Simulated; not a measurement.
# C3H7ClSi: a short trajectory

Aim: follow C3H7ClSi for 20 steps with a Langevin thermostat (700 K) and see how far bonds stretch and how energy moves between motion and potential.

Program: an electronic-structure code, Gaussian basis. Level of theory: revPBE/def2-SVP with D3(BJ) dispersion. These are calculated values, not measurements.

### Step 1. The geometry

The geometry comes from an earlier relaxation with PBE0-D4 in a triple-zeta def2 set; it is a stationary point, not always the lowest conformer.

SMILES `C=C(Cl)[SiH2]C`, 12 atoms, charge 0, spin multiplicity 1.

Atoms are counted from 1 here; the program's logs count them from 0.

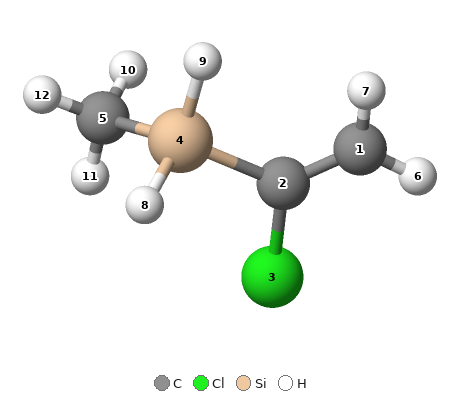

The structure; carbon grey, chlorine green, silicon light orange, hydrogen white; atoms are numbered from 1 in the order of the file.

Geometry (Å):

```xyz
12
C3H7ClSi
C     1.03862    1.53040    1.30112
C     0.84935    0.31232    0.81223
Cl    2.19506   -0.79197    0.69181
Si   -0.78111   -0.38067    0.20153
C    -0.64487   -0.91113   -1.58071
H     2.00715    1.88220    1.63983
H     0.19818    2.21203    1.37258
H    -1.14519   -1.53785    1.06141
H    -1.79176    0.69796    0.37660
H    -0.39840   -0.06195   -2.22154
H     0.13736   -1.66474   -1.69383
H    -1.58720   -1.34180   -1.92703
```

### Step 2. The run

Contents of in.yaml:

```yaml
crystal:
  periodic: [false, false, false]
  atoms:
    - {symbol: C, position_ang: [1.038616, 1.530399, 1.301119]}
    - {symbol: C, position_ang: [0.849350, 0.312322, 0.812231]}
    - {symbol: Cl, position_ang: [2.195062, -0.791971, 0.691811]}
    - {symbol: Si, position_ang: [-0.781108, -0.380670, 0.201529]}
    - {symbol: C, position_ang: [-0.644866, -0.911126, -1.580707]}
    - {symbol: H, position_ang: [2.007153, 1.882202, 1.639831]}
    - {symbol: H, position_ang: [0.198184, 2.212030, 1.372584]}
    - {symbol: H, position_ang: [-1.145192, -1.537850, 1.061407]}
    - {symbol: H, position_ang: [-1.791762, 0.697959, 0.376601]}
    - {symbol: H, position_ang: [-0.398403, -0.061953, -2.221543]}
    - {symbol: H, position_ang: [0.137364, -1.664745, -1.693830]}
    - {symbol: H, position_ang: [-1.587200, -1.341797, -1.927032]}
basis:
  gaussian: {orbitals: def2-SVP}
hamiltonian: {xc: {name: revPBE}, dispersion: d3bj}
md: {timestep: 1 fs, n_steps: 20, ensemble: nvt_langevin, temperature: 700, initial_velocities: maxwell_boltzmann, friction: 0.01, seed: 733}
```

Launch:

```sh
$ dft run in.yaml --threads 4 --pin off --events-out ev --progress --plain --max-ram 10444MiB
```

The program printed:

```text
Functional definition: revPBE
  name "revPBE"
  cite "Zhang & Yang, Phys. Rev. Lett. 80, 890 (1998) doi:10.1103/PhysRevLett.80.890"
  cite "Perdew, Burke & Ernzerhof, Phys. Rev. Lett. 77, 3865 (1996) doi:10.1103/PhysRevLett.77.3865"
  parameter kappa = 1.245
  parameter beta = 0.06672455060314922
  exchange = pbe_x(kappa = kappa, mu = beta*pi^2/3)
  correlation = pbe_c(beta = beta)
1271 factors; their error is unknown
mean field evaluation 1: about -23598.1223 eV, gradient 7.2e1 eV
mean field evaluation 2: about -23577.6036 eV, gradient 1.1e2 eV
mean field evaluation 4: about -23610.8826 eV, gradient 1.4e1 eV
mean field evaluation 8: about -23611.4599 eV, gradient 2.1e-1 eV
mean field evaluation 16: about -23611.3856 eV, gradient 3.3e-4 eV
mean field -23611.38562058 eV, -867.7024171844 hartree, gradient 2.6e-5 eV, S^2 0.000000; 0 other end points of the search recorded, 0 dependent functions left out
the calculation of the forces begins
reference -23611.38566624 eV, -867.7024188624 hartree; 28, 28 occupied and 85, 85 virtual orbitals, 1271 factors
md step     0: t =     0.00 fs  T =   641.7 K  F+E_penalty+E_count = -23612.11434710 eV  E_kin = 0.995302 eV  (29 SCF iters)
these checks for a lower state are left out or cut short: starts, cluster_reference, orbital_swaps, neighbouring_geometries, increment
1271 factors; their error is unknown
mean field -23611.32267528 eV, -867.7001039871 hartree, gradient 8.9e-6 eV, S^2 0.000000; 0 other end points of the search recorded, 0 dependent functions left out
the calculation of the forces begins
reference -23611.32272116 eV, -867.7001056732 hartree; 28, 28 occupied and 85, 85 virtual orbitals, 1271 factors
md step     1: t =     1.00 fs  T =   605.7 K  F+E_penalty+E_count = -23612.05171212 eV  E_kin = 0.939566 eV  (31 SCF iters, 3 dispersion substeps)
these checks for a lower state are left out or cut short: starts, cluster_reference, orbital_swaps, neighbouring_geometries, increment
1271 factors; their error is unknown
mean field evaluation 32: about -23611.1284 eV, gradient 1.2e-5 eV
mean field -23611.12838501 eV, -867.6929639516 hartree, gradient 1.2e-5 eV, S^2 0.000000; 0 other end points of the search recorded, 0 dependent functions left out
the calculation of the forces begins
reference -23611.12843105 eV, -867.6929656433 hartree; 28, 28 occupied and 85, 85 virtual orbitals, 1271 factors
md step     2: t =     2.00 fs  T =   503.0 K  F+E_penalty+E_count = -23611.85780795 eV  E_kin = 0.780275 eV  (31 SCF iters, 3 dispersion substeps)
these checks for a lower state are left out or cut short: starts, cluster_reference, orbital_swaps, neighbouring_geometries, increment
1271 factors; their error is unknown
mean field -23610.95259885 eV, -867.6865039292 hartree, gradient 1.5e-5 eV, S^2 0.000000; 0 other end points of the search recorded, 0 dependent functions left out
the calculation of the forces begins
reference -23610.95264498 eV, -867.6865056244 hartree; 28, 28 occupied and 85, 85 virtual orbitals, 1271 factors
md step     3: t =     3.00 fs  T =   411.6 K  F+E_penalty+E_count = -23611.68300678 eV  E_kin = 0.638480 eV  (31 SCF iters, 3 dispersion substeps)
these checks for a lower state are left out or cut short: starts, cluster_reference, orbital_swaps, neighbouring_geometries, increment
1271 factors; their error is unknown
mean field -23610.89980113 eV, -867.6845636488 hartree, gradient 1.5e-5 eV, S^2 0.000000; 0 other end points of the search recorded, 0 dependent functions left out
the calculation of the forces begins
reference -23610.89984733 eV, -867.6845653468 hartree; 28, 28 occupied and 85, 85 virtual orbitals, 1271 factors
md step     4: t =     4.00 fs  T =   362.1 K  F+E_penalty+E_count = -23611.63178317 eV  E_kin = 0.561736 eV  (31 SCF iters, 3 dispersion substeps)
these checks for a lower state are left out or cut short: starts, cluster_reference, orbital_swaps, neighbouring_geometries, increment
1271 factors; their error is unknown
mean field -23610.95953888 eV, -867.6867589707 hartree, gradient 1.4e-5 eV, S^2 0.000000; 0 other end points of the search recorded, 0 dependent functions left out
the calculation of the forces begins
reference -23610.95958516 eV, -867.6867606715 hartree; 28, 28 occupied and 85, 85 virtual orbitals, 1271 factors
md step     5: t =     5.00 fs  T =   450.7 K  F+E_penalty+E_count = -23611.69368717 eV  E_kin = 0.699023 eV  (31 SCF iters, 3 dispersion substeps)
these checks for a lower state are left out or cut short: starts, cluster_reference, orbital_swaps, neighbouring_geometries, increment
1271 factors; their error is unknown
mean field -23611.02015417 eV, -867.6889865416 hartree, gradient 1.3e-5 eV, S^2 0.000000; 0 other end points of the search recorded, 0 dependent functions left out
the calculation of the forces begins
reference -23611.02020046 eV, -867.6889882427 hartree; 28, 28 occupied and 85, 85 virtual orbitals, 1271 factors
md step     6: t =     6.00 fs  T =   481.1 K  F+E_penalty+E_count = -23611.75732516 eV  E_kin = 0.746267 eV  (31 SCF iters, 3 dispersion substeps)
these checks for a lower state are left out or cut short: starts, cluster_reference, orbital_swaps, neighbouring_geometries, increment
1271 factors; their error is unknown
mean field evaluation 64: about -23610.9440 eV, gradient 2.0e-1 eV
mean field -23610.94405062 eV, -867.6861897875 hartree, gradient 1.2e-5 eV, S^2 0.000000; 0 other end points of the search recorded, 0 dependent functions left out
the calculation of the forces begins
reference -23610.94409681 eV, -867.6861914850 hartree; 28, 28 occupied and 85, 85 virtual orbitals, 1271 factors
md step     7: t =     7.00 fs  T =   420.2 K  F+E_penalty+E_count = -23611.68469905 eV  E_kin = 0.651725 eV  (31 SCF iters, 3 dispersion substeps)
these checks for a lower state are left out or cut short: starts, cluster_reference, orbital_swaps, neighbouring_geometries, increment
1271 factors; their error is unknown
mean field -23610.73536784 eV, -867.6785208369 hartree, gradient 1.1e-5 eV, S^2 0.000000; 0 other end points of the search recorded, 0 dependent functions left out
the calculation of the forces begins
reference -23610.73541390 eV, -867.6785225296 hartree; 28, 28 occupied and 85, 85 virtual orbitals, 1271 factors
md step     8: t =     8.00 fs  T =   314.4 K  F+E_penalty+E_count = -23611.47930418 eV  E_kin = 0.487697 eV  (31 SCF iters, 3 dispersion substeps)
these checks for a lower state are left out or cut short: starts, cluster_reference, orbital_swaps, neighbouring_geometries, increment
1271 factors; their error is unknown
mean field -23610.61330899 eV, -867.6740352570 hartree, gradient 9.6e-6 eV, S^2 0.000000; 0 other end points of the search recorded, 0 dependent functions left out
the calculation of the forces begins
reference -23610.61335498 eV, -867.6740369468 hartree; 28, 28 occupied and 85, 85 virtual orbitals, 1271 factors
md step     9: t =     9.00 fs  T =   258.1 K  F+E_penalty+E_count = -23611.35976778 eV  E_kin = 0.400270 eV  (31 SCF iters, 3 dispersion substeps)
these checks for a lower state are left out or cut short: starts, cluster_reference, orbital_swaps, neighbouring_geometries, increment
1271 factors; their error is unknown
mean field -23610.71700269 eV, -867.6778459299 hartree, gradient 9.8e-6 eV, S^2 0.000000; 0 other end points of the search recorded, 0 dependent functions left out
the calculation of the forces begins
reference -23610.71704872 eV, -867.6778476218 hartree; 28, 28 occupied and 85, 85 virtual orbitals, 1271 factors
md step    10: t =    10.00 fs  T =   322.0 K  F+E_penalty+E_count = -23611.46468520 eV  E_kin = 0.499534 eV  (31 SCF iters, 3 dispersion substeps)
these checks for a lower state are left out or cut short: starts, cluster_reference, orbital_swaps, neighbouring_geometries, increment
1271 factors; their error is unknown
mean field evaluation 96: about -23610.8135 eV, gradient 1.1e-5 eV
mean field -23610.81347421 eV, -867.6813911931 hartree, gradient 1.1e-5 eV, S^2 0.000000; 0 other end points of the search recorded, 0 dependent functions left out
the calculation of the forces begins
reference -23610.81352035 eV, -867.6813928885 hartree; 28, 28 occupied and 85, 85 virtual orbitals, 1271 factors
md step    11: t =    11.00 fs  T =   389.6 K  F+E_penalty+E_count = -23611.56136835 eV  E_kin = 0.604359 eV  (31 SCF iters, 3 dispersion substeps)
these checks for a lower state are left out or cut short: starts, cluster_reference, orbital_swaps, neighbouring_geometries, increment
1271 factors; their error is unknown
mean field -23610.77218049 eV, -867.6798736768 hartree, gradient 1.4e-5 eV, S^2 0.000000; 0 other end points of the search recorded, 0 dependent functions left out
the calculation of the forces begins
reference -23610.77222665 eV, -867.6798753733 hartree; 28, 28 occupied and 85, 85 virtual orbitals, 1271 factors
md step    12: t =    12.00 fs  T =   384.5 K  F+E_penalty+E_count = -23611.51998721 eV  E_kin = 0.596397 eV  (31 SCF iters, 3 dispersion substeps)
these checks for a lower state are left out or cut short: starts, cluster_reference, orbital_swaps, neighbouring_geometries, increment
1271 factors; their error is unknown
mean field -23610.69188499 eV, -867.6769228716 hartree, gradient 1.7e-5 eV, S^2 0.000000; 0 other end points of the search recorded, 0 dependent functions left out
the calculation of the forces begins
reference -23610.69193110 eV, -867.6769245660 hartree; 28, 28 occupied and 85, 85 virtual orbitals, 1271 factors
md step    13: t =    13.00 fs  T =   353.8 K  F+E_penalty+E_count = -23611.43954317 eV  E_kin = 0.548803 eV  (31 SCF iters, 3 dispersion substeps)
these checks for a lower state are left out or cut short: starts, cluster_reference, orbital_swaps, neighbouring_geometries, increment
1271 factors; their error is unknown
mean field -23610.66758692 eV, -867.6760299341 hartree, gradient 1.9e-5 eV, S^2 0.000000; 0 other end points of the search recorded, 0 dependent functions left out
the calculation of the forces begins
reference -23610.66763292 eV, -867.6760316245 hartree; 28, 28 occupied and 85, 85 virtual orbitals, 1271 factors
md step    14: t =    14.00 fs  T =   301.9 K  F+E_penalty+E_count = -23611.41521344 eV  E_kin = 0.468338 eV  (31 SCF iters, 3 dispersion substeps)
these checks for a lower state are left out or cut short: starts, cluster_reference, orbital_swaps, neighbouring_geometries, increment
1271 factors; their error is unknown
mean field -23610.74387234 eV, -867.6788333716 hartree, gradient 1.9e-5 eV, S^2 0.000000; 0 other end points of the search recorded, 0 dependent functions left out
the calculation of the forces begins
reference -23610.74391822 eV, -867.6788350574 hartree; 28, 28 occupied and 85, 85 virtual orbitals, 1271 factors
md step    15: t =    15.00 fs  T =   387.0 K  F+E_penalty+E_count = -23611.49168848 eV  E_kin = 0.600266 eV  (31 SCF iters, 3 dispersion substeps)
these checks for a lower state are left out or cut short: starts, cluster_reference, orbital_swaps, neighbouring_geometries, increment
1271 factors; their error is unknown
mean field evaluation 128: about -23610.8848 eV, gradient 8.4e-5 eV
mean field -23610.88482030 eV, -867.6840131133 hartree, gradient 1.8e-5 eV, S^2 0.000000; 0 other end points of the search recorded, 0 dependent functions left out
the calculation of the forces begins
reference -23610.88486599 eV, -867.6840147925 hartree; 28, 28 occupied and 85, 85 virtual orbitals, 1271 factors
md step    16: t =    16.00 fs  T =   493.4 K  F+E_penalty+E_count = -23611.63303741 eV  E_kin = 0.765384 eV  (31 SCF iters, 3 dispersion substeps)
these checks for a lower state are left out or cut short: starts, cluster_reference, orbital_swaps, neighbouring_geometries, increment
1271 factors; their error is unknown
mean field -23611.00785964 eV, -867.6885347258 hartree, gradient 1.7e-5 eV, S^2 0.000000; 0 other end points of the search recorded, 0 dependent functions left out
the calculation of the forces begins
reference -23611.00790507 eV, -867.6885363953 hartree; 28, 28 occupied and 85, 85 virtual orbitals, 1271 factors
md step    17: t =    17.00 fs  T =   510.7 K  F+E_penalty+E_count = -23611.75701267 eV  E_kin = 0.792225 eV  (31 SCF iters, 3 dispersion substeps)
these checks for a lower state are left out or cut short: starts, cluster_reference, orbital_swaps, neighbouring_geometries, increment
1271 factors; their error is unknown
mean field -23611.00762810 eV, -867.6885262170 hartree, gradient 1.5e-5 eV, S^2 0.000000; 0 other end points of the search recorded, 0 dependent functions left out
the calculation of the forces begins
reference -23611.00767319 eV, -867.6885278740 hartree; 28, 28 occupied and 85, 85 virtual orbitals, 1271 factors
1271 factors; their error is unknown
mean field evaluation 160: about -23611.0076 eV, gradient 3.9e-3 eV
mean field -23611.00762810 eV, -867.6885262170 hartree, gradient 1.6e-5 eV, S^2 0.000000; 1 other end points of the search recorded, 0 dependent functions left out
the calculation of the forces begins
reference -23611.00767319 eV, -867.6885278740 hartree; 28, 28 occupied and 85, 85 virtual orbitals, 1271 factors
md step    18: t =    18.00 fs  T =   544.6 K  F+E_penalty+E_count = -23611.75801976 eV  E_kin = 0.844725 eV  (30 SCF iters, 3 dispersion substeps)
these checks for a lower state are left out or cut short: starts, cluster_reference, orbital_swaps, neighbouring_geometries, increment
1271 factors; their error is unknown
mean field -23610.88213418 eV, -867.6839144002 hartree, gradient 1.3e-5 eV, S^2 0.000000; 0 other end points of the search recorded, 0 dependent functions left out
the calculation of the forces begins
reference -23610.88217894 eV, -867.6839160454 hartree; 28, 28 occupied and 85, 85 virtual orbitals, 1271 factors
md step    19: t =    19.00 fs  T =   493.1 K  F+E_penalty+E_count = -23611.63320839 eV  E_kin = 0.764844 eV  (30 SCF iters, 3 dispersion substeps)
these checks for a lower state are left out or cut short: starts, cluster_reference, orbital_swaps, neighbouring_geometries, increment
1271 factors; their error is unknown
mean field -23610.79047638 eV, -867.6805460383 hartree, gradient 1.1e-5 eV, S^2 0.000000; 0 other end points of the search recorded, 0 dependent functions left out
the calculation of the forces begins
reference -23610.79052097 eV, -867.6805476772 hartree; 28, 28 occupied and 85, 85 virtual orbitals, 1271 factors
1271 factors; their error is unknown
mean field evaluation 192: about -23610.7904 eV, gradient 2.0e-1 eV
mean field -23610.79047638 eV, -867.6805460383 hartree, gradient 1.2e-5 eV, S^2 0.000000; 1 other end points of the search recorded, 0 dependent functions left out
the calculation of the forces begins
reference -23610.79052097 eV, -867.6805476772 hartree; 28, 28 occupied and 85, 85 virtual orbitals, 1271 factors
md step    20: t =    20.00 fs  T =   449.4 K  F+E_penalty+E_count = -23611.54101238 eV  E_kin = 0.697037 eV  (30 SCF iters, 3 dispersion substeps)
Total energy: -23611.54105698 eV, -867.7081293665 hartree
Atom 0 at     0.800523     1.498007     1.338080 Å, force     2.735844    -2.205810    -0.637194 eV/Å
Atom 1 at     0.880386     0.280662     0.776512 Å, force    -1.122802    -0.418342     0.153702 eV/Å
Atom 2 at     2.212573    -0.860947     0.656532 Å, force     0.132320     0.634289     0.164005 eV/Å
Atom 3 at    -0.788876    -0.357075     0.206612 Å, force     1.085823    -1.966936    -0.383895 eV/Å
Atom 4 at    -0.513243    -0.894724    -1.578470 Å, force    -0.957116    -0.390839     0.822346 eV/Å
Atom 5 at     1.620275     2.028636     1.700008 Å, force     2.025513     1.140434     1.034030 eV/Å
Atom 6 at    -0.084056     1.994304     1.322568 Å, force    -3.278583     1.701038    -0.049826 eV/Å
Atom 7 at    -1.119302    -1.560661     1.030843 Å, force    -0.180562    -0.134759     0.180473 eV/Å
Atom 8 at    -1.717352     0.692919     0.463903 Å, force    -1.140454     1.090494     0.073117 eV/Å
Atom 9 at    -0.458303     0.036217    -2.120450 Å, force     0.144125     0.605463    -0.978862 eV/Å
Atom 10 at     0.443818    -1.416002    -1.565802 Å, force     0.533981    -0.219871    -0.196659 eV/Å
Atom 11 at    -1.303185    -1.574544    -1.953565 Å, force     0.021910     0.164840    -0.181237 eV/Å
Dipole moment:    -0.145189     0.192455    -0.081063 e Å
```

Run time: 26 s. Hardware: 4 threads of Arm Neoverse V2, shared host.

### Step 3. The trajectory

Step by step, with energies from the first frame:

| time (fs) | T (K) | potential (meV) | C1–H7 (Å) |
| --- | --- | --- | --- |
| 0.0 | 642 | 0.0 | 1.084 |
| 1.0 | 606 | 62.6 | 1.151 |
| 2.0 | 503 | 256.5 | 1.205 |
| 3.0 | 412 | 431.3 | 1.232 |
| 4.0 | 362 | 482.6 | 1.225 |
| 5.0 | 451 | 420.7 | 1.188 |
| 6.0 | 481 | 357.0 | 1.131 |
| 7.0 | 420 | 429.6 | 1.069 |
| 8.0 | 314 | 635.0 | 1.020 |
| 9.0 | 258 | 754.6 | 1.006 |
| 10.0 | 322 | 649.7 | 1.038 |
| 11.0 | 390 | 553.0 | 1.098 |
| 12.0 | 384 | 594.4 | 1.160 |
| 13.0 | 354 | 674.8 | 1.205 |
| 14.0 | 302 | 699.1 | 1.228 |
| 15.0 | 387 | 622.7 | 1.223 |
| 16.0 | 493 | 481.3 | 1.190 |
| 17.0 | 511 | 357.3 | 1.137 |
| 18.0 | 545 | 356.3 | 1.078 |
| 19.0 | 493 | 481.1 | 1.033 |
| 20.0 | 449 | 573.3 | 1.014 |

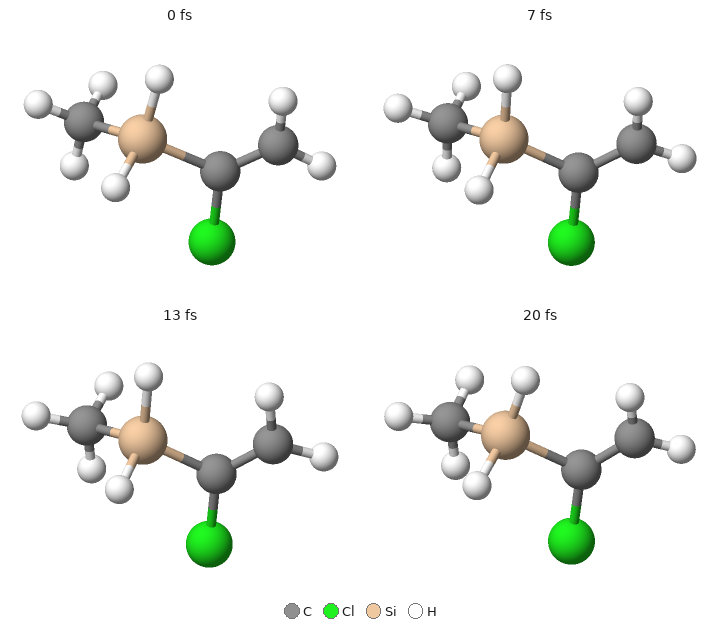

Four frames; sticks are those of the first frame.

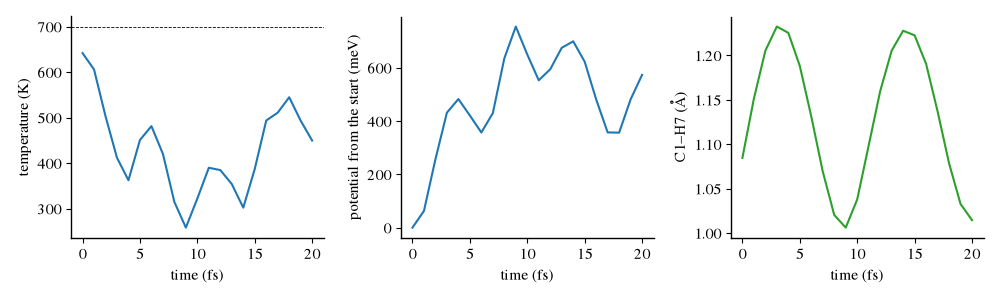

Temperature (the set value dashed), potential energy and the bond that swings most.

Positions (Å) and forces (eV/Å) at 20.0 fs:

```xyz
12

C     0.801    1.498    1.338    2.736   -2.206   -0.637
C     0.880    0.281    0.777   -1.123   -0.418    0.154
Cl    2.213   -0.861    0.657    0.132    0.634    0.164
Si   -0.789   -0.357    0.207    1.086   -1.967   -0.384
C    -0.513   -0.895   -1.578   -0.957   -0.391    0.822
H     1.620    2.029    1.700    2.026    1.140    1.034
H    -0.084    1.994    1.323   -3.279    1.701   -0.050
H    -1.119   -1.561    1.031   -0.181   -0.135    0.180
H    -1.717    0.693    0.464   -1.140    1.090    0.073
H    -0.458    0.036   -2.120    0.144    0.605   -0.979
H     0.444   -1.416   -1.566    0.534   -0.220   -0.197
H    -1.303   -1.575   -1.954    0.022    0.165   -0.181
```

### Step 4. Results

| quantity | value |
| --- | --- |
| length | 20 steps of 1.0 fs |
| temperature, first and last frame | 642, 449 K |
| temperature, second half | mean 421 K, from 302 to 545 K |
| swing of the potential | 755 meV |
| range of C1–H7 | 1.006 to 1.232 Å |

The temperature starts at 642 K and ranges from 258 to 642 K; in so small a system it swings widely. C1–H7 swings most, by 0.23 Å; no bond breaks. A run of 20 fs gives no averages.
